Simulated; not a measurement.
# Bands by layer and vacuum level of monolayer Bi2Te3, part 3 of 3

How far below the vacuum do the levels of monolayer Bi2Te3 lie, and where along the normal do they sit?

DFT, PBEsol, plane-wave PAW, default files, scalar-relativistic (the session's first sound run).

So far, gap on the k-mesh (eV): step 2 (the crystal that the slab is cut from) 0.237.

### Step 4. Bands by layer (continued)

Simulated valence spectra by photon energy, shown to 13 eV, since a deeper line would dwarf them at some energies; the 100 % can be that line's tail at the edge; this run's widths, added to any smearing of the DOS itself: Gaussian 0.3 eV, Lorentzian 0.05 eV plus 0.05 an eV of depth. The intensity by binding energy, zero at the valence-band maximum; values in % of the maximum within 13 eV:

```
binding energy (eV)  21.2 eV  60 eV  150 eV  1486.7 eV  8047.8 eV
                  0     37.6   40.0    38.1       38.1       38.7
                  2     72.4   75.2    66.8       63.9       74.7
                  4     21.8   24.7    18.5       20.0       24.3
                  6    0.801   9.14    2.20       2.76       3.17
                  8     2.42   17.1    12.4       12.0       18.7
                 10     6.85   43.5    49.3       42.8       66.6
                 12        -   31.9    22.3       22.8       36.5
```

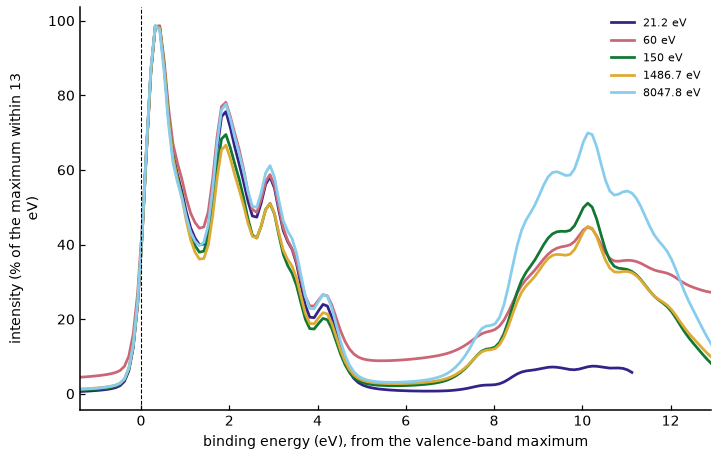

Intensity against binding energy.

Maxima picked by a test of local sharpness, so broad peaks and shoulders can be missing; peaks within 0.45 eV of a curve's cut are left out. Valence peaks, by row:

```
photon energy (eV)  binding energy (eV)  height (% of the maximum within 13 eV)  main shell  its share (%)
              21.2                10.25                                   7.419       Bi 6p          50.95
              21.2                9.299                                   7.168       Bi 6s           45.9
              21.2                4.149                                   24.18       Te 5p          54.64
              21.2                2.899                                   58.25       Te 5p          60.19
              21.2                1.899                                   76.22       Te 5p          65.02
              21.2               0.3487                                     100       Te 5p          94.98
                60                 22.5                                    5910       Bi 5d            100
                60                10.15                                   44.75       Te 5s          51.11
                60                4.149                                   26.76       Te 5p          38.58
                60                2.899                                   58.89       Te 5p          54.25
                60                1.899                                   78.68       Te 5p          61.08
                60               0.3987                                     100       Te 5p          85.59
               150                 22.5                                   440.6       Bi 5d          99.93
               150                10.15                                   51.14       Te 5s          84.03
               150                4.149                                   20.37       Te 5p          59.87
               150                2.899                                   51.17       Te 5p          67.42
               150                1.899                                   69.99       Te 5p          71.63
               150               0.3487                                     100       Te 5p          93.03
              1487                 22.5                                   951.4       Bi 5d          99.97
              1487                10.15                                   44.97       Te 5s          75.84
              1487                4.149                                   21.94       Te 5p          60.05
              1487                2.899                                   51.12       Te 5p          65.64
              1487                1.899                                    67.1       Te 5p          69.36
              1487               0.3487                                     100       Te 5p           91.2
              8048                 22.5                                   694.3       Bi 5d          99.95
              8048                   11                                   54.38       Bi 6s          46.55
              8048                10.15                                    70.2       Te 5s           74.7
              8048                9.399                                   59.57       Te 5s          62.97
              8048                4.149                                   26.81       Te 5p          45.93
              8048                2.899                                   61.31       Te 5p          50.57
              8048                1.899                                    78.2       Te 5p          54.68
              8048               0.3487                                     100       Te 5p          84.33
```

The planar mean, electrostatic potential oscillates, so the rows of the table below give means over windows of 2 Å about each position, cut where the curve ends. Its maxima inside the range that stand out by 2 % of the span (Å: eV): 7.6: 1.99, 10.3: -0.840, 11.3: 2.08, 12.3: -0.840, 14.9: 1.99. Its minima: 7.0: 0.101, 9.3: -10.3, 10.6: -1.26, 12.0: -1.26, 13.2: -10.3, 15.5: 0.101.

From the valence-band maximum. The planar mean, electrostatic potential by z; means over each step:

```
z (Å)  planar mean, electrostatic potential (eV)
    0                                       5.47
    2                                       5.47
    4                                       5.46
    6                                       4.16
    8                                      -1.59
   10                                      -4.50
   12                                      -1.38
   14                                      -4.54
   16                                       2.94
   18                                       5.45
   20                                       5.47
   22                                       5.47
```

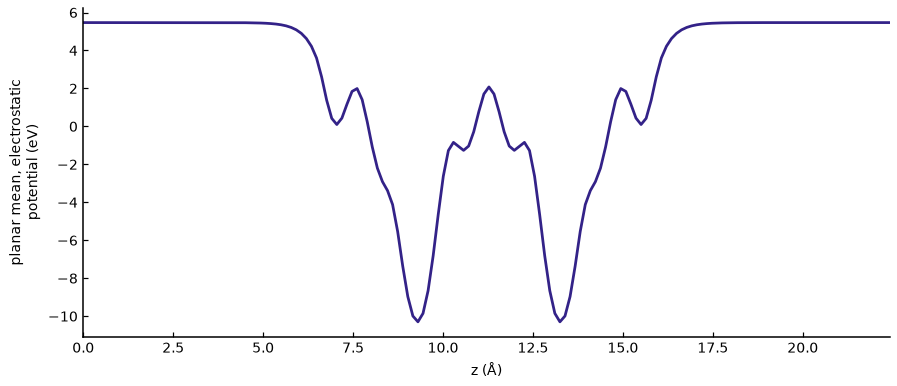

Planar mean, electrostatic potential against z.

Sums over each group's atoms; left-over states aren't shared out by site. Site centres, by row:

```
       group  element  shell  occupied states  centre of occupied part (eV)  centre up to the window's top (eV)
     layer 1       Te     5s            1.891                        -9.561                              -8.942
     layer 1       Te     5p            4.258                        -1.842                             -0.5528
     layer 2       Bi     6s            1.965                        -9.472                              -9.303
     layer 2       Bi     6p            2.655                         -3.61                            -0.06767
     layer 2       Bi     5d            9.998                        -22.49                              -22.49
     layer 3       Te     5s            1.853                        -9.685                              -8.876
     layer 3       Te     5p            4.422                        -2.166                             -0.6775
other layers       Bi     6s            1.965                        -9.472                              -9.303
other layers       Bi     6p            2.655                         -3.61                            -0.06767
other layers       Bi     5d            9.998                        -22.49                              -22.49
other layers       Te     5s            1.891                        -9.561                              -8.942
other layers       Te     5p            4.258                        -1.842                             -0.5528
```

Window up to 6.0 eV. Shell moments, by row:

```
element  shell  occupied states an atom  centre of occupied part (eV)  rms width of occupied part (eV)  centre up to the window's top (eV)  rms width up to the window's top (eV)
     Te     5s                    1.879                        -9.602                            2.196                               -8.92                                  3.521
     Te     5p                    4.312                        -1.953                            2.179                             -0.5942                                  2.961
     Bi     6s                    1.965                        -9.472                            3.172                              -9.303                                  3.453
     Bi     6p                    2.655                         -3.61                            2.769                            -0.06767                                  3.845
     Bi     5d                    9.998                        -22.49                           0.6157                              -22.49                                 0.6648
```

Broadened DOS, unweighted empty DOS against E, zero at the valence-band maximum; read off at these points:

```
E (eV)  broadened DOS, unweighted empty DOS (states/eV/cell)
  0.00                                                9.8e-5
  0.50                                                0.0282
  1.00                                                 0.257
  1.50                                                  2.18
  2.00                                                  3.97
  2.43                                                  5.86
  2.50                                                  5.74
  3.00                                                  2.48
  3.50                                                  2.97
  4.00                                                  3.72
  4.50                                                  4.11
  4.63                                                  4.24
  5.00                                                  3.25
```

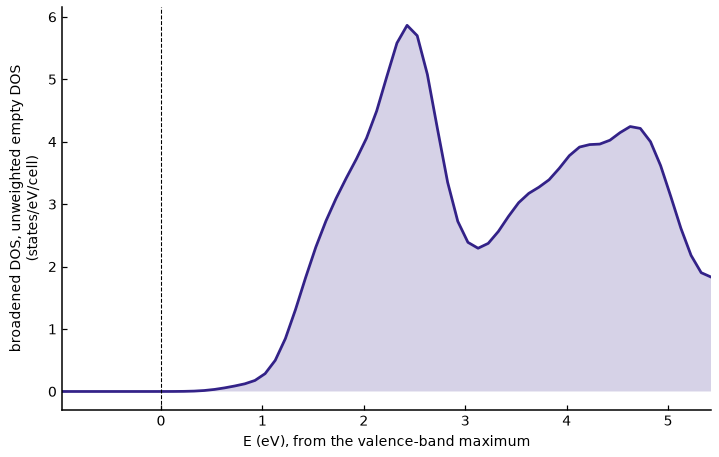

Broadened DOS, unweighted empty DOS, plotted against E.

The spectra weight each projected shell by its atomic cross section (Dirac–Hartree–Slater) and angular factor, for unpolarised light with the analyser at 45° from the beam. Broadening, on top of any smearing of the DOS itself: a Gaussian of 0.3 eV and a Lorentzian of 0.05 eV plus 0.05 times the binding energy (full widths), Fermi edge at 77 K. Each atom is damped by exp[−depth/(λ cos θ)], θ = 60° from the normal, λ from the universal curve. Curves are cut 10 eV under the photon energy, above any shell that the free atom's threshold puts out of reach, or at the lower edge of the window: 11.2 eV at 21.2 eV, 24.4 eV at 60 eV, 24.4 eV at 150 eV, 24.4 eV at 1486.7 eV and 24.4 eV at 8047.8 eV. Dipole terms alone, which is rough above 3 keV; no background, satellites or final-state effects.

How the area divides among the shells (%):

```
shell  21.2 eV  60 eV  150 eV  1486.7 eV  8047.8 eV
Te 5s      0.8    0.6    10.6        4.5        8.4
Te 5p     68.3    1.5    14.9        8.1        9.0
Bi 6s      4.9    0.1     2.8        2.1        5.3
Bi 6p     26.0    0.5     3.3        1.9        4.3
Bi 5d      0.0   97.3    68.4       83.3       73.0
```

Cross sections used, in Mb an electron:

```
shell  21.2 eV  60 eV  150 eV  1486.7 eV  8047.8 eV
Te 5s    0.034  0.061   0.027     8.4e-4     3.3e-5
Te 5p      1.4  0.050   0.013     6.2e-4     1.4e-5
Bi 6s     0.44  0.022   0.011     5.5e-4     3.0e-5
Bi 6p      1.4  0.071  0.0081     3.6e-4     1.7e-5
Bi 5d        -    3.4   0.062     0.0041     7.5e-5
```

Regions along c: top from 12.6 to 18.9 Å, middle from 9.9 to 12.6 Å.

States with weight above 0.08 nearest the zero at K of the zone, within the window kept, -7.5 to 5.6 eV (levels that the program groups as degenerate share a row):

```
E (eV)  weight, total  weight, top  weight, middle
 -4.13           1.00         0.37            0.27
 -3.69           2.00         0.47            1.07
 -2.99           1.00         0.47            0.05
 -2.22           2.00         0.87            0.27
 -1.06           1.00         0.33            0.35
 -0.32           2.00         0.66            0.69
  2.13           1.00         0.43            0.13
  2.71           2.00         0.79            0.41
  4.10           1.00         0.36            0.27
  4.63           2.00         0.61            0.78
```

States with weight above 0.08 nearest the zero at Γ of the zone, within the window kept, -7.5 to 5.6 eV (levels that the program groups as degenerate share a row):

```
E (eV)  weight, total  weight, top  weight, middle
 -1.55           1.00         0.27            0.47
 -1.24           2.00         0.53            0.94
 -0.90           2.00         0.93            0.14
 -0.73           1.00         0.43            0.13
 -0.49           1.00         0.43            0.14
 -0.37           2.00         0.62            0.76
  0.87           1.00         0.31            0.38
  1.55           2.00         0.81            0.37
  2.31           1.00         0.29            0.41
  2.62           2.00         0.77            0.47
```

States with weight above 0.08 nearest the zero at M of the zone, within the window kept, -7.5 to 5.6 eV (levels that the program groups as degenerate share a row):

```
E (eV)  weight, total  weight, top  weight, middle
 -2.93           1.00         0.28            0.44
 -2.76           1.00         0.29            0.41
 -1.99           1.00         0.47            0.06
 -1.72           1.00         0.42            0.17
 -0.92           1.00         0.33            0.34
 -0.61           1.00         0.39            0.22
 -0.53           1.00         0.28            0.43
  1.54           1.00         0.40            0.21
  2.34           1.00         0.41            0.18
  2.48           1.00         0.41            0.18
```

The largest force component on a free atom is 0.080 eV/Å. The relaxation held a dispersion term that this run leaves out, so the two needn't agree; the term doesn't enter the levels.

### Step 5. With spin–orbit coupling

This step: DFT, PBEsol, plane-wave PAW, default files, with spin-orbit coupling.

Spin–orbit coupling splits and shifts levels of heavy atoms, so the bands are solved again with spinors.

input.yaml reads:

```yaml
crystal:
  lattice:
    - [4.386, 0.0, 0.0]
    - [-2.193, 3.798387421, 0.0]
    - [0.0, 0.0, 22.5530903334]
  atoms:
    - { symbol: Te, position: [0.3333333333, 0.6666666667, 0.6625196658] }
    - { symbol: Bi, position: [0.0, 0.0, 0.5875517698] }
    - { symbol: Te, position: [0.6666666667, 0.3333333333, 0.5] }
    - { symbol: Bi, position: [0.3333333333, 0.6666666667, 0.4124482302] }
    - { symbol: Te, position: [0.0, 0.0, 0.3374803342] }
kpoints:
  mp_grid: { grid: [6, 6, 1] }
  band_path:
    path:
      - [0.3333333333333, 0.3333333333333, 0.0]
      - [0.0, 0.0, 0.0]
      - [0.5, 0.0, 0.0]
      - [0.3333333333333, 0.3333333333333, 0.0]
    npoints: 20
scf:
  occupations: { method: fermi_dirac, width: 0.02 }
  n_extra_bands: 22
hamiltonian:
  xc: pbesol
  pseudopotentials: { kind: paw_fr }
output:
  forces: true
  write_potential: true
  volumetric_format: []
  fatbands: true
magnetization:
  noncollinear: true
  spin_orbit: true
```

Launch:

```sh
> dft run input.yaml --threads 4 --pin off --max-ram 10240MiB --backend cpu --events-out ev --progress --plain --runs-dir out
```

Numbers of over 12 decimals in the logs are rounded to 6 here.

The program printed:

```text
[...]
non-collinear run that drives no moment, with spin-orbit: no starting moment large enough to seed its density (crystal.atoms[].spin), no starting occupations that ask for one, no magnetisation constraint and no magnetic field, so the semilocal B_xc is pinned to zero
Crystal: 5 atoms, lattice volume = 375.728 Å³
Basis set: ecut = 420 eV, 7437 PW (Γ), exchange–correlation on 60×60×320 points (8 copies of the dense FFT grid, shifted against one another)
Bands: 100, of which v1, the nominal top of the filled ones, is band 78 counted from 1 (77 counted from 0)
Symmetry: 12 space group operations + 12 with time reversal
[...]
k-points: 7 of 36
Projection manifold: j_resolved (fully-relativistic pseudo-atomic orbitals)
[...]
SCF iter   1: F=—  HF=-45279.068786 eV  |F-HF|=—  |Δ(HF+E_count)|=         —  Δρ=1.10e-2  dr2=8.59e-1  dr2_m=0.00e0 (ungated)  ethr=1.14e-3  |M|=0.00e0 ∫|m|=0.00e0 μB  |m|>n=0.0e0 m-floor=0.0e0 τ_xc=0.0e0  β_m=0.30  ⟨swp⟩=7.0  Hψ=2401  notcnv=0  defer=6
[...]
spin=Noncollinear: Resta preconditioning applied to the charge; magnetization (m_x, m_y, m_z) channels mix plain (no charge-response kernel on spin).
SCF iter   2: F=—  HF=-45278.908477 eV  |F-HF|=—  |Δ(HF+E_count)|=   1.60e-1  Δρ=6.86e-3  dr2=2.66e-1  dr2_m=0.00e0 (ungated)  ethr=1.10e-3  |M|=0.00e0 ∫|m|=0.00e0 μB  |m|>n=0.0e0 m-floor=0.0e0 τ_xc=0.0e0  β_m=0.44  ⟨swp⟩=2.7  Hψ=439  notcnv=0  defer=36
[...]
SCF iter   8: F=-45278.857776 eV  HF=-45278.857776 eV  |F-HF|=1.16e-8  |Δ(HF+E_count)|=   2.01e-6  Δρ=3.45e-6  dr2=7.07e-8  dr2_m=0.00e0 (ungated)  ethr=1.28e-10  |M|=0.00e0 ∫|m|=0.00e0 μB  |m|>n=0.0e0 m-floor=0.0e0 τ_xc=0.0e0  ⟨swp⟩=20.1  Hψ=3577  notcnv=0
SCF 1 converged in 8 iterations: F = -45278.857776 eV  dr2 = 7.07e-8
[...]
SCF converged after 8 iterations
Magnetization: |M| = 0.0000 μB,  M = (+0.0000, +0.0000, +0.0000) μB
Absolute magnetization: 0.0000 μB (∫|m|)
  site 0: m = (+0.0000, +0.0000, +0.0000) μB, |m| = 0.0000 μB  (R = 1.26 Å)
  site 1: m = (+0.0000, +0.0000, +0.0000) μB, |m| = 0.0000 μB  (R = 1.26 Å)
  site 2: m = (+0.0000, +0.0000, +0.0000) μB, |m| = 0.0000 μB  (R = 1.32 Å)
  site 3: m = (+0.0000, +0.0000, +0.0000) μB, |m| = 0.0000 μB  (R = 1.26 Å)
  site 4: m = (+0.0000, +0.0000, +0.0000) μB, |m| = 0.0000 μB  (R = 1.26 Å)
Free energy (F): -45278.857776 eV
[...]
Internal energy: -45278.857323 eV  (E = F + TS)
E sigma→0 (E₀):  -45278.857550 eV
Entropy (-TS):   -0.000453 eV (-0.091 meV/atom)
Fermi energy:    1.037939 eV
[...]
--- Forces (eV/Å), atoms counted from 1 ---
  atom   1  Te    -0.00000000     0.00000000     0.16944289
  atom   2  Bi    -0.00000000    -0.00000000     0.03135573
  atom   3  Te     0.00000000     0.00000000     0.00000000
  atom   4  Bi     0.00000000     0.00000000    -0.03135573
  atom   5  Te     0.00000000    -0.00000000    -0.16944289
  max |Σ_I F_I| component: 5.55e-17 eV/Å
--- Band table (eV; the first three rows and the last of 7) ---
  k-point 0: bands = [... 74 lower, 0.5706, 0.5706, 0.7317, 0.7317, 1.1015, 1.1015, 2.1342, 2.1342, ... 18 higher]
  k-point 1: bands = [... 74 lower, 0.6039, 0.6039, 0.9378, 0.9378, 1.7903, 1.7903, 2.4698, 2.4698, ... 18 higher]
  k-point 2: bands = [... 74 lower, 0.3868, 0.3868, 0.6336, 0.6336, 2.0723, 2.0723, 3.2101, 3.2101, ... 18 higher]
  k-point 6: bands = [... 74 lower, 0.4982, 0.4982, 0.5132, 0.5132, 2.6764, 2.6764, 3.1038, 3.1038, ... 18 higher]
```

It took 4.5 min on 4 threads of Arm Neoverse V1, shared host; peak memory 3.3 GiB; 18 min of CPU time.

Numbers from this step:

```yaml
free_energy: -45278.8578 eV
energy_at_zero_smearing: -45278.8575 eV
fermi_energy: 1.038 eV
gap_on_the_k_mesh: 0.1637 eV
gap_on_the_path: 0.1539 eV
least_direct_gap_on_the_path: 0.3698 eV
valence_top_on_path: 0.0099 eV
ionisation_potential_upper_face: 5.341 eV
upper_vacuum_level_less_the_lowest_empty_level_kohn_sham_affinity: 5.178 eV
ionisation_potential_lower_face: 5.341 eV
```

Electronic bands along the path, in eV, zero at the valence-band maximum; v1 is the highest filled band, c1 the lowest empty one:

```
point     v4     v3     v2     v1    c1    c2    c3    c4
    K  -0.44  -0.44  -0.42  -0.42  1.74  1.74  2.17  2.17
    Γ  -0.37  -0.37  -0.21  -0.21  0.16  0.16  1.20  1.20
    M  -0.67  -0.67  -0.43  -0.43  1.10  1.10  2.32  2.32
    K  -0.44  -0.44  -0.42  -0.42  1.74  1.74  2.17  2.17
```

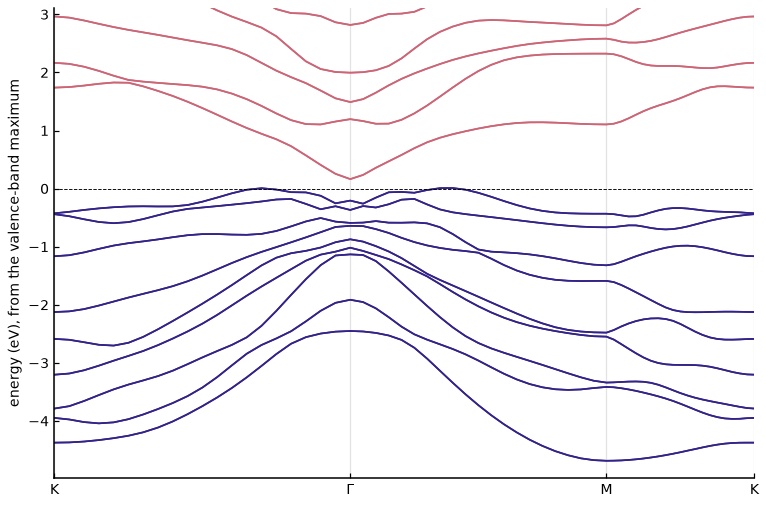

Electronic bands along the path; lines of filled and empty bands in two colours.

Side by side:

```
                                                                quantity  this run  base run  difference
                                   ionisation potential, upper face (eV)    5.3412    5.4703      -0.129
upper vacuum level less the lowest empty level (Kohn–Sham affinity) (eV)    5.1775    4.6456       0.532
                                                    gap on the path (eV)    0.1539   0.82470      -0.671
                                                  gap on the k-mesh (eV)   0.16373   0.86676      -0.703
```

One result that differs is the gap on the path, 0.154 eV against 0.825 eV.

### Step 6. Summary of results

| Item | Value |
| --- | --- |
| ionisation potential | 5.47 eV |
| electron affinity (Kohn–Sham) | 4.65 eV |

In words: The valence top of monolayer Bi2Te3 lies 5.47 eV below the vacuum and the lowest empty level 4.65 eV without spin–orbit coupling (5.34 and 5.18 eV with it). The gap on the path is indirect, from a point between K and Γ to Γ; with spin–orbit coupling it is indirect, from a point between Γ and M to Γ, 0.15 eV. The scalar-relativistic gap is 0.59 eV wider than in the crystal as given, the usual direction, since the bands that disperse along the stacking narrow in few sheets; relaxation of the sheet may add to it. At 21.2 eV the valence spectrum has its highest listed peaks within 10.8 eV at 0.3 eV (Te 5p), 1.9 eV (Te 5p) and 2.9 eV (Te 5p). At 1486.7 eV the valence spectrum has its highest listed peaks within 13 eV at 0.3 eV (Te 5p), 1.9 eV (Te 5p), 2.9 eV (Te 5p) and 10.1 eV (Te 5s), and the deeper Bi 5d line at 22.5 eV is higher still (without the spin–orbit splitting that a measurement shows). The shell named is the one with most of the intensity, cross sections included, not always the one with most states there. With spin-orbit coupling on, the ionisation potential moves from 5.47 to 5.34 eV. The in-plane lattice is the parent's, not this functional's own, and band edges are sensitive to such strain. Where the k-mesh misses a band edge that the path finds, ionisation potential and affinity are moved to the path's edges (step: bands). Semilocal functionals put filled localised shells such as Bi 5d too near the top of the filled states. The affinity uses the Kohn–Sham gap, which is too small, so the true affinity is lower and the true ionisation potential usually higher.

[Logs are printed without paths, hosts, clocks, repeated set-up lines and the standing remarks that a program may print on its own settings, such as how far it seeks lower states.]

[Hosts, paths, dates, database ids (printed as entryN), source tags and the programs' standing remarks are cut or masked in the printed files.]

[Maps of the electrostatic potential energy from the program leave out the sawtooth potential of an applied field or a dipole correction, so their vacuum need not be flat; work functions include it.]
